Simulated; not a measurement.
## B16P15: geometry relaxation (part 1 of 2)

System: B16P15 (defect cell, 31 atoms in the cell).
Method: DFT PBE, scalar-relativistic, plane waves, PAW, spin-polarised.

The structure derives from a Materials Project entry. It belongs to a series of runs on one base structure; here: P vacancy (site d), charge +0, atoms relaxed at the host's cell, started again with a moment of 3 μB.

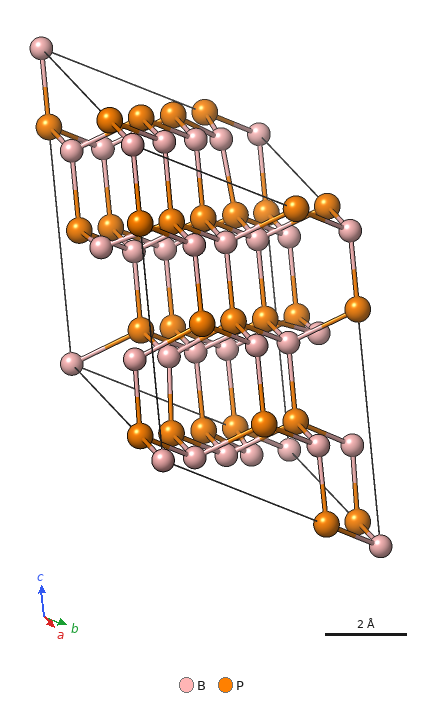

Figure 1. The starting structure (ball-and-stick view of the cell of the calculation, seen slightly off an axis). An atom can appear more than once, as a periodic image.

**Input**
```yaml
crystal:
  lattice:
    - [-4.5481928018, -4.5481928018, -4.5481928018]
    - [-4.5481928018, 4.5481928018, 4.5481928018]
    - [4.5481928018, 4.5481928018, -4.5481928018]
  atoms:
    - { symbol: B, position: [0.5020669745, 0.2719563564, 0.2508722172], spin: 0.75 }
    - { symbol: B, position: [0.252312248, 0.2507158868, 0.5015123281] }
    - { symbol: B, position: [0.0002577292, 0.2488022602, 0.750104405] }
    - { symbol: B, position: [0.5010295252, 0.7495721906, 0.7516484752] }
    - { symbol: B, position: [0.5008959942, 0.50085113, 0.0002272302] }
    - { symbol: B, position: [0.2503119807, 0.5000696996, 0.2508744063] }
    - { symbol: B, position: [0.0010389651, 0.5002196002, 0.5003063239] }
    - { symbol: B, position: [0.7496117254, 0.4994305134, 0.7500971325] }
    - { symbol: B, position: [0.7516081457, 0.2507900072, 1.0014446138] }
    - { symbol: B, position: [0.4998607521, -0.0009740736, 0.5215203915], spin: 0.75 }
    - { symbol: B, position: [0.2503901946, 0.0002085163, 0.7516521099] }
    - { symbol: B, position: [0.229226366, 0.7283988461, -0.019762546], spin: 0.75 }
    - { symbol: B, position: [1.0008844372, 0.7495057371, 0.2508762853] }
    - { symbol: B, position: [0.7515466669, 0.7515018934, 0.5015252341] }
    - { symbol: B, position: [0.001673632, 7.75964e-05, 0.0002387068] }
    - { symbol: B, position: [0.7726998798, 0.0012360087, 0.2508711699], spin: 0.75 }
    - { symbol: P, position: [0.2507580904, -0.0001987345, 0.4993326012] }
    - { symbol: P, position: [0.000965317, 0.0001510985, 0.7508778897] }
    - { symbol: P, position: [0.5009642458, 0.5001479316, 0.7508749177] }
    - { symbol: P, position: [0.5013075375, 0.2489498906, 0.0010020998] }
    - { symbol: P, position: [0.2517451812, 0.2479481318, 0.2508739786] }
    - { symbol: P, position: [-0.0003765476, 0.2503502543, 0.5007363162] }
    - { symbol: P, position: [0.7501711185, 0.2493522071, 0.7478841113] }
    - { symbol: P, position: [0.7497620298, 0.0004907748, 0.0010135905] }
    - { symbol: P, position: [0.5006206236, 0.7499326652, 0.4993369963] }
    - { symbol: P, position: [0.2531633564, 0.7523426973, 0.7538650837] }
    - { symbol: P, position: [0.2521591977, 0.5014760408, 0.0024144624] }
    - { symbol: P, position: [0.0009622877, 0.5001484696, 0.2508768625] }
    - { symbol: P, position: [0.7511787, 0.498820809, 0.5007451584] }
    - { symbol: P, position: [0.0022999356, 0.7513417042, 0.0024189266] }
    - { symbol: P, position: [0.7487602172, 0.7509319221, 0.2508760903] }
  host:
    lattice:
      - [0.0, 2.2740964009, 2.2740964009]
      - [2.2740964009, 0.0, 2.2740964009]
      - [2.2740964009, 2.2740964009, 0.0]
    atoms:
      - { symbol: B, position: [0.0, 0.0, 0.0] }
      - { symbol: P, position: [0.25, 0.25, 0.25] }
basis:
  ecutwfc: 420
  xc_grid: 2
kpoints:
  mp_grid: { grid: [2, 2, 2], shift: [0.5, 0.5, 0.5] }
hamiltonian:
  xc: pbe
scf:
  occupations: { method: gaussian, width: 0.01 }
output:
  forces: true
  stress: false
  eigenvalues: true
  populations: true
  charged_corrections:
    defect_position: [0.5, 0.0, 0.25]
    epsilon: [[9.2563, 0.0, 0.0], [0.0, 9.2563, 0.0], [0.0, 0.0, 9.2563]]
  write_density: true
  write_potential: true
  elf: true
  volumetric_format: npy
magnetization:
  spin_polarized: true
relax:
  adjacent_minimum: "off"
  f_tol: 0.025
  max_steps: 45
```

Launched with:
```bash
dft run input.yaml --threads 4 --pin off --max-ram 10240MiB --backend cpu --events-out ev --progress --plain --runs-dir out
```

**What the program printed**
```
Warning: at least one further symmetry operation maps every atom of the structure, as the run holds it, onto an atom to within 2.20e-5 (fractional), and is not used: no operation is sought that the atoms, as the run holds them, miss by more than 2.00e-5, twice crystal.symmetry.tolerance (1.0e-5). The run uses 1 unitary operations. The run imposes no operation that its atoms and lattice do not hold. Figures that only the operations left out would make equal are not made equal, and some can differ by far more than the structure misses those operations by: interpolated phonon frequencies and what the tetrahedron methods give by atom among them (crystal.symmetry.tolerance lists what is known). If the more symmetric structure is meant (of a frozen-density pass: in the run whose state it reads), write the positions to more decimals or symmetrise them. If the atoms are displaced on purpose, the operation is rightly left out
Engine: dft, x86_64-unknown-linux-gnu
Pseudopotentials: kind: paw
Pseudopotential: B, paw, valence charge 3, recommended cutoff 420 eV (normal), B.paw
Pseudopotential: P, paw, valence charge 5, recommended cutoff 420 eV (normal), P.paw
Functional definition: PBE
  parameter kappa = 0.804
  parameter beta = 0.06672455060314922
  exchange = pbe_x(kappa = kappa, mu = beta*pi^2/3)
  correlation = pbe_c(beta = beta)
Crystal: 31 atoms, lattice volume = 376.337 Å³
Basis set: ecut = 420 eV, 7395 PW (Γ), exchange–correlation on 108×108×108 points (8 copies of the dense FFT grid, shifted against one another)
Bands: 94, of which v1, the nominal top of the filled ones, is band 62 counted from 1 (61 counted from 0)
Symmetry: 1 space group operations
Space group: P1 (ITA 1), of the structure as read, at distance tolerance 7.2e-5 Å
Magnetic group: BNS 1.1 (UNI 1), of the structure as read, at distance tolerance 7.2e-5 Å
k-points: 4 of 8 (time reversal used)
Non-local potential: B, projectors of the file, l = 0: 2, l = 1: 2, l = 2: 1
Non-local potential: P, projectors of the file, l = 0: 2, l = 1: 2, l = 2: 2
PAW form: soft (Blöchl's): semilocal exchange-correlation on the pseudo side does not see the compensation charge
PAW one-centre angular grid: B, 110 points (default); XC on 64 Gauss nodes
PAW one-centre angular grid: P, 110 points (default); XC on 64 Gauss nodes
Initial density: superposition of atomic densities (chi_scale 0.1, normalization cell)
Starting moments: Σ|m| = 3 μB on 4 of 31 sites
Initial wavefunctions: pseudopotential atomic-orbital guess
Functional: x = pbe(κ = 0.804, μ = 0.2195149727645171), c = pbe(β = 0.06672455060314922)
SCF iter   1: F=—  HF=-13847.090251 eV  |F-HF|=—  |Δ(HF+E_count)|=         —  Δρ=4.52e-2 (↑4.22e-2 ↓4.52e-2)  dr2=2.96e1  dr2_m=1.51e-1  M=1.000 μB ∫|m|=1.317 μB  β_m=0.30  ethr=3.10e-3  ⟨swp⟩=7.5  Hψ=3873  notcnv=0  defer=33
preconditioner: auto → Resta (q_TF=auto, 2.264 Å⁻¹)  ε∞=4.9  [insulator: Δε(μ)=0.321 eV  Ē_g=10.784 eV  σ=0.010 eV  W_gap=0.51  n_scr=78 (ndim 8)  ℏωp=21.2 eV  f_vac=0.000  D(μ)=29.53/eV (n_scr^D=320)  ε∞_Penn≈4.9]
spin=Collinear: Resta preconditioning applied to the charge; magnetization (m = ρ↑ − ρ↓) channel mixes plain (no charge-response kernel on spin).
SCF iter   2: F=—  HF=-13841.462266 eV  |F-HF|=—  |Δ(HF+E_count)|=    5.63e0  Δρ=3.05e-2 (↑2.81e-2 ↓3.05e-2)  dr2=1.26e1  dr2_m=8.37e-2  M=1.000 μB ∫|m|=1.238 μB  β_m=0.30  ethr=3.10e-3  ⟨swp⟩=2.0  Hψ=1279  notcnv=0  defer=210
SCF iter   3: F=—  HF=-13837.748594 eV  |F-HF|=—  |Δ(HF+E_count)|=    3.71e0  Δρ=9.15e-3 (↑8.31e-3 ↓9.15e-3)  dr2=9.27e-1  dr2_m=4.98e-2  M=1.000 μB ∫|m|=1.191 μB  β_m=0.30  ethr=3.10e-3  ⟨swp⟩=3.0  Hψ=1129  notcnv=0  defer=210
SCF iter   4: F=—  HF=-13837.583193 eV  |F-HF|=—  |Δ(HF+E_count)|=   1.65e-1  Δρ=3.46e-3 (↑3.46e-3 ↓3.22e-3)  dr2=3.95e-2  dr2_m=2.81e-2  M=1.000 μB ∫|m|=1.162 μB  β_m=0.30  ethr=7.54e-4  ⟨swp⟩=3.0  Hψ=1162  notcnv=0  defer=210
SCF iter   5: F=—  HF=-13837.616018 eV  |F-HF|=—  |Δ(HF+E_count)|=   3.28e-2  Δρ=2.56e-3 (↑2.56e-3 ↓2.31e-3)  dr2=1.08e-2  dr2_m=1.61e-2  M=1.000 μB ∫|m|=1.142 μB  β_m=0.30  ethr=3.21e-5  ⟨swp⟩=3.0  Hψ=1318  notcnv=0  defer=210
SCF iter   6: F=—  HF=-13837.639357 eV  |F-HF|=—  |Δ(HF+E_count)|=   2.33e-2  Δρ=1.70e-3 (↑1.63e-3 ↓1.70e-3)  dr2=1.39e-3  dr2_m=9.24e-3  M=1.000 μB ∫|m|=1.125 μB  β_m=0.30  ethr=8.79e-6  ⟨swp⟩=3.0  Hψ=1110  notcnv=0  defer=210
SCF iter   7: F=—  HF=-13837.646687 eV  |F-HF|=—  |Δ(HF+E_count)|=   7.33e-3  Δρ=1.31e-3 (↑1.21e-3 ↓1.31e-3)  dr2=2.85e-4  dr2_m=5.38e-3  M=1.000 μB ∫|m|=1.113 μB  β_m=0.30  ethr=1.13e-6  ⟨swp⟩=2.0  Hψ=1072  notcnv=0  defer=210
Mixer restart at iter 7: flushing history
spin-set hold released at iteration 7 (site moments contracting): the magnetisation degrees of freedom join the quasi-Newton model from the next iteration; the mixer history was flushed
SCF iter   8: F=—  HF=-13837.650456 eV  |F-HF|=—  |Δ(HF+E_count)|=   3.77e-3  Δρ=9.99e-4 (↑9.44e-4 ↓9.99e-4)  dr2=1.20e-4  dr2_m=3.22e-3  M=0.993 μB ∫|m|=1.099 μB  β_m=0.65  ethr=2.32e-7  ⟨swp⟩=2.4  Hψ=1045  notcnv=0  defer=210
SCF iter   9: F=—  HF=-13837.658717 eV  |F-HF|=—  |Δ(HF+E_count)|=   8.26e-3  Δρ=1.36e-3 (↑1.36e-3 ↓1.24e-3)  dr2=5.30e-4  dr2_m=5.76e-3  M=0.572 μB ∫|m|=0.704 μB  β_m=0.58  ethr=9.77e-8  ⟨swp⟩=3.2  Hψ=1582  notcnv=0  defer=210
SCF iter  10: F=—  HF=-13837.659520 eV  |F-HF|=—  |Δ(HF+E_count)|=   8.03e-4  Δρ=1.45e-3 (↑1.45e-3 ↓1.31e-3)  dr2=5.86e-4  dr2_m=6.52e-3  M=0.533 μB ∫|m|=0.670 μB  β_m=0.44  ethr=9.77e-8  ⟨swp⟩=2.0  Hψ=578  notcnv=0  defer=210
SCF iter  11: F=—  HF=-13837.656319 eV  |F-HF|=—  |Δ(HF+E_count)|=   3.20e-3  Δρ=6.42e-4 (↑6.42e-4 ↓5.71e-4)  dr2=1.33e-4  dr2_m=1.25e-3  M=0.841 μB ∫|m|=0.941 μB  β_m=0.31  ethr=9.77e-8  ⟨swp⟩=2.9  Hψ=1080  notcnv=0  defer=210
SCF iter  12: F=-13837.675258 eV  HF=-13837.663597 eV  |F-HF|=1.17e-2  |Δ(HF+E_count)|=   7.28e-3  Δρ=1.38e-3 (↑1.38e-3 ↓1.26e-3)  dr2=4.66e-4  dr2_m=5.92e-3  M=0.500 μB ∫|m|=0.633 μB  β_m=0.17  ethr=9.77e-8  ⟨swp⟩=3.0  Hψ=1261  notcnv=0  defer=210
SCF iter  13: F=-13837.677106 eV  HF=-13837.670618 eV  |F-HF|=6.49e-3  |Δ(HF+E_count)|=   7.02e-3  Δρ=1.01e-3 (↑1.01e-3 ↓9.34e-4)  dr2=2.18e-4  dr2_m=3.24e-3  M=0.500 μB ∫|m|=0.611 μB  β_m=0.27  ethr=9.77e-8  ⟨swp⟩=3.0  Hψ=1314  notcnv=0  defer=210
SCF iter  14: F=-13837.679203 eV  HF=-13837.678516 eV  |F-HF|=6.86e-4  |Δ(HF+E_count)|=   7.90e-3  Δρ=3.24e-4 (↑3.13e-4 ↓3.24e-4)  dr2=2.21e-5  dr2_m=3.44e-4  M=0.500 μB ∫|m|=0.569 μB  β_m=0.51  ethr=9.77e-8  ⟨swp⟩=3.6  Hψ=1505  notcnv=0  defer=210
SCF iter  15: F=-13837.678483 eV  HF=-13837.675601 eV  |F-HF|=2.88e-3  |Δ(HF+E_count)|=   2.92e-3  Δρ=6.94e-4 (↑6.94e-4 ↓6.20e-4)  dr2=1.89e-4  dr2_m=1.47e-3  M=0.500 μB ∫|m|=0.585 μB  β_m=0.51  ethr=1.27e-8  ⟨swp⟩=26.0  Hψ=9676  notcnv=0  recentre
SCF iter  16: F=-13837.679508 eV  HF=-13837.679504 eV  |F-HF|=4.89e-6  |Δ(HF+E_count)|=   3.90e-3  Δρ=3.46e-5 (↑3.46e-5 ↓3.44e-5)  dr2=3.01e-6  dr2_m=3.81e-6  M=0.500 μB ∫|m|=0.549 μB  β_m=0.60  ethr=1.80e-8  ⟨swp⟩=4.6  Hψ=1655  notcnv=0  defer=21
SCF iter  17: F=-13837.679511 eV  HF=-13837.679510 eV  |F-HF|=9.81e-7  |Δ(HF+E_count)|=   6.60e-6  Δρ=1.77e-5 (↑1.77e-5 ↓1.71e-5)  dr2=1.07e-6  dr2_m=9.44e-7  M=0.500 μB ∫|m|=0.548 μB  β_m=0.73  ethr=2.45e-9  ⟨swp⟩=15.9  Hψ=6156  notcnv=0
SCF iter  18: F=-13837.679512 eV  HF=-13837.679512 eV  |F-HF|=2.89e-7  |Δ(HF+E_count)|=   1.74e-6  Δρ=8.20e-6 (↑6.77e-6 ↓8.20e-6)  dr2=1.52e-7  dr2_m=1.72e-7  M=0.500 μB ∫|m|=0.548 μB  β_m=0.82  ethr=8.67e-10  ⟨swp⟩=11.1  Hψ=5005  notcnv=0
SCF iter  19: F=-13837.679512 eV  HF=-13837.679512 eV  |F-HF|=2.69e-8  |Δ(HF+E_count)|=   4.32e-7  Δρ=2.49e-6 (↑1.60e-6 ↓2.49e-6)  dr2=2.00e-8  dr2_m=1.15e-8  M=0.500 μB ∫|m|=0.548 μB  ethr=1.24e-10  ⟨swp⟩=10.0  Hψ=4203  notcnv=0
at 4 of the mixer's solves, the last at iteration 14, it left a direction of its history that read negative out of its fit and stepped the other way along it
SCF 1 converged in 19 iterations: F = -13837.679512 eV  dr2 = 2.00e-8
  greatest PAW one-centre occupation: 0.777 electrons in one spin orbital (limit 2), on the P atom at site 27 (counted from 0), in its partial waves of l = 0
relax step   1: F+E_penalty+E_count = -13837.67951235 eV  Δ(F+E_penalty+E_count) = +0.000e0 eV  max|allowed force component| = 1.061e-3 eV/Å  Δτ_max = 0.0000 Å  (19 SCF iters, dr2 threshold 1.56e-5 eV, accepted)
Initial density: handed on by an earlier stage of this run
Starting moments: Σ|m| = 3 μB on 4 of 31 sites; this step starts from the density that it was given
Initial wavefunctions: those handed on with the density
iter 1 solved again at ethr=1.62e-11 eV; its pass at ethr=3.10e-3 eV (dr2=1.99e-8 eV) is discarded
SCF iter   1: F=—  HF=-13837.679512 eV  |F-HF|=—  |Δ(HF+E_count)|=         —  Δρ=2.49e-6 (↑1.60e-6 ↓2.49e-6)  dr2=2.00e-8  dr2_m=1.15e-8  M=0.500 μB ∫|m|=0.548 μB  β_m=0.30  ethr=1.62e-11  ⟨swp⟩=1.0  Hψ=1808  notcnv=0
preconditioner: auto → Resta (q_TF=auto, 2.264 Å⁻¹)  ε∞=5.0  [insulator: Δε(μ)=0.028 eV  Ē_g=10.601 eV  σ=0.010 eV  W_gap=0.95  n_scr=78 (ndim 8)  ℏωp=21.2 eV  f_vac=0.000  D(μ)=5.64/eV (n_scr^D=18)  ε∞_Penn≈5.0]
spin=Collinear: Resta preconditioning applied to the charge; magnetization (m = ρ↑ − ρ↓) channel mixes plain (no charge-response kernel on spin).
iter 2 did not close the SCF: its close was put off for a magnetic moment that had not settled (scf_convergence_deferred on its scf_iter line)
SCF iter   2: F=-13837.679512 eV  HF=-13837.679512 eV  |F-HF|=1.91e-8  |Δ(HF+E_count)|=   1.54e-8  Δρ=1.96e-6 (↑1.21e-6 ↓1.96e-6)  dr2=1.06e-8  dr2_m=7.02e-9  M=0.500 μB ∫|m|=0.548 μB  β_m=0.65  ethr=1.62e-11  ⟨swp⟩=7.9  Hψ=3462  notcnv=0
iter 3 did not close the SCF: its close was put off for a magnetic moment that had not settled (scf_convergence_deferred on its scf_iter line)
SCF iter   3: F=-13837.679512 eV  HF=-13837.679512 eV  |F-HF|=4.16e-9  |Δ(HF+E_count)|=   2.74e-8  Δρ=7.48e-7 (↑7.48e-7 ↓5.16e-7)  dr2=8.15e-9  dr2_m=7.32e-10  M=0.500 μB ∫|m|=0.548 μB  β_m=0.59  ethr=8.65e-12  ⟨swp⟩=6.1  Hψ=3811  notcnv=0
iter 4 did not close the SCF: its close was put off for a magnetic moment that had not settled (scf_convergence_deferred on its scf_iter line)
SCF iter   4: F=-13837.679512 eV  HF=-13837.679512 eV  |F-HF|=8.48e-10  |Δ(HF+E_count)|=   1.80e-9  Δρ=3.60e-7 (↑3.60e-7 ↓3.25e-7)  dr2=1.23e-10  dr2_m=3.84e-10  M=0.500 μB ∫|m|=0.548 μB  β_m=0.79  ethr=6.63e-12  ⟨swp⟩=5.6  Hψ=3609  notcnv=0
iter 5 did not close the SCF: its close was put off for a magnetic moment that had not settled (scf_convergence_deferred on its scf_iter line)
SCF iter   5: F=-13837.679512 eV  HF=-13837.679512 eV  |F-HF|=6.86e-10  |Δ(HF+E_count)|=   2.04e-9  Δρ=3.51e-7 (↑3.51e-7 ↓2.85e-7)  dr2=5.90e-11  dr2_m=3.46e-10  M=0.500 μB ∫|m|=0.548 μB  β_m=0.90  ethr=1.00e-12  ⟨swp⟩=5.0  Hψ=3367  notcnv=0
iter 6 did not close the SCF: its close was put off for a magnetic moment that had not settled (scf_convergence_deferred on its scf_iter line)
SCF iter   6: F=-13837.679512 eV  HF=-13837.679512 eV  |F-HF|=6.26e-10  |Δ(HF+E_count)|=   2.63e-9  Δρ=3.33e-7 (↑3.33e-7 ↓2.72e-7)  dr2=5.14e-11  dr2_m=3.13e-10  M=0.500 μB ∫|m|=0.548 μB  β_m=0.95  ethr=1.00e-12  ⟨swp⟩=5.1  Hψ=3437  notcnv=0
iter 7 did not close the SCF: its close was put off for a magnetic moment that had not settled (scf_convergence_deferred on its scf_iter line)
SCF iter   7: F=-13837.679512 eV  HF=-13837.679512 eV  |F-HF|=5.20e-10  |Δ(HF+E_count)|=   2.94e-9  Δρ=3.18e-7 (↑3.18e-7 ↓2.57e-7)  dr2=8.90e-11  dr2_m=2.81e-10  M=0.500 μB ∫|m|=0.548 μB  β_m=0.97  ethr=1.00e-12  ⟨swp⟩=5.2  Hψ=3506  notcnv=0
SCF iter   8: F=-13837.679512 eV  HF=-13837.679512 eV  |F-HF|=1.60e-10  |Δ(HF+E_count)|=   1.71e-8  Δρ=2.01e-7 (↑2.01e-7 ↓1.52e-7)  dr2=8.67e-11  dr2_m=1.01e-10  M=0.500 μB ∫|m|=0.548 μB  ethr=1.00e-12  ⟨swp⟩=5.5  Hψ=4176  notcnv=0
SCF 2 converged in 8 iterations: F = -13837.679512 eV  dr2 = 8.67e-11
relax step   2: F+E_penalty+E_count = -13837.67951239 eV  Δ(F+E_penalty+E_count) = -4.261e-8 eV  max|allowed force component| = 1.018e-3 eV/Å  Δτ_max = 0.0000 Å  (8 SCF iters, accepted)
```

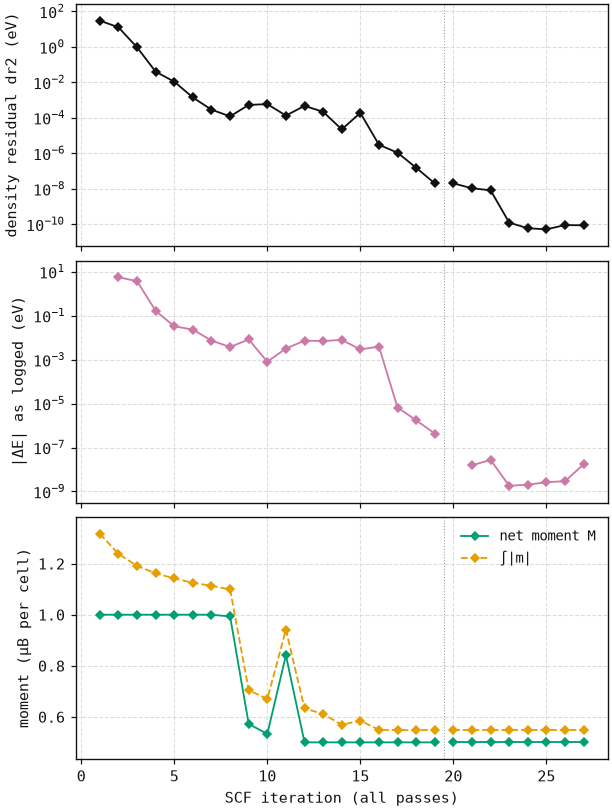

Figure 2. Convergence of the self-consistent field: density residual dr2, size of the energy change and magnetic moment against the SCF iteration. The dotted lines part the SCF passes of the relaxation: geometry steps, rejected trials and re-solves on a re-selected basis. The passes take 19 and 8 iterations. The net moment goes from 1.0 to 0.5 μB per cell.

```
SCF converged after 8 iterations
Magnetization: 0.5000 μB (61.7500 up, 61.2500 down)
Absolute magnetization: 0.5497 μB (∫|ρ↑−ρ↓|, with the PAW one-centre terms)
Spin contamination: 0.0016 ħ² per cell (⟨S²⟩ above its minimum at these occupations)
Per-site moments (μB) at R_I (Å): [(0.04017469141901347, 0.7892757365222197), (0.0044869189668545586, 0.8096253913888863), (0.004512263863219783, 0.809612269136982), (0.004555504801685018, 0.8096116031980403), (0.004572773526071282, 0.8095986307828784), (0.006493782994309531, 0.8103627287692786), (0.006441499523013548, 0.8103738510672532), (0.004503914247295823, 0.80961566822649), (0.0064777832239838636, 0.8103784854562316), (0.039921488777830104, 0.7892714426147666), (0.004547405816527669, 0.8096214464503092), (0.03939259504528459, 0.7892928930170577), (0.006424466858155403, 0.8103843112005598), (0.0045690303481459365, 0.8095970189801687), (0.004491799089245261, 0.8096264816105718), (0.03916020689224892, 0.7893078879187635), (-0.0003672649646035781, 0.789317181117993), (0.0016662342293791953, 0.8095970189801687), (0.0016659527566615317, 0.8095986307828784), (-0.00036339003934938145, 0.7892757365222197), (8.113986812252514e-5, 0.7908583378471863), (-0.000363300956429499, 0.78932252657284), (8.490202427629123e-5, 0.7908875305676232), (-0.00035985125034248113, 0.7893078879187635), (-0.0003605159509411963, 0.7892714426147666), (9.164613988114693e-5, 0.7908808947285874), (-0.0003584237785566674, 0.7892928930170577), (0.0030518312267385902, 0.8103627287692786), (-0.0003666244530392044, 0.7892810923793148), (-0.00036523760005050297, 0.7893222446021374), (9.392682912705885e-5, 0.7908593388857496)]
Free energy (F): -13837.679512 eV
Harris-Foulkes:  -13837.679512 eV  (|F-HF|=1.60e-10)
Internal energy: -13837.679232 eV  (E = F + TS)
E sigma→0 (E₀):  -13837.679372 eV
Entropy (-TS):   -0.000280 eV (-0.009 meV/atom)
Fermi energy:    9.564823 eV
--- Per-component energies (eV) ---
  E_band       = 264.089722
  E_kinetic    = 1857.844557
  E_local      = -1291.501392  (includes V_loc(G=0)·N_el)
  E_nonlocal   = 688.804354
  E_hartree    = 350.625585
  E_xc         = -1447.969463
  E_vxc        = -1536.748717  (∫ρ·V_xc dr)
  E_paw        = -9797.724418  (= ΣΔE_a)
  E_vpaw       = -155.560249  (= ΣTr[D̂ρ^β])
  E_aug_tail   = 0.000005  (compensation charges beyond the density's cutoff)
  E_ewald      = -4197.758461
  E_smearing   = -0.000280  (= −TS)
  E_closure    = -0.000000  (closes the sum)
  Σ components = -13837.679512   (vs F -13837.679512, Δ=0.00e0)
```

Time and hardware: the PBE relaxation behind this (31 atoms in its input) needed 29 s (wall time) on 4 threads of Intel Xeon Platinum 8488C (Sapphire Rapids), with a peak memory of 1.1 GiB. The machine was shared, and the program was a development build.
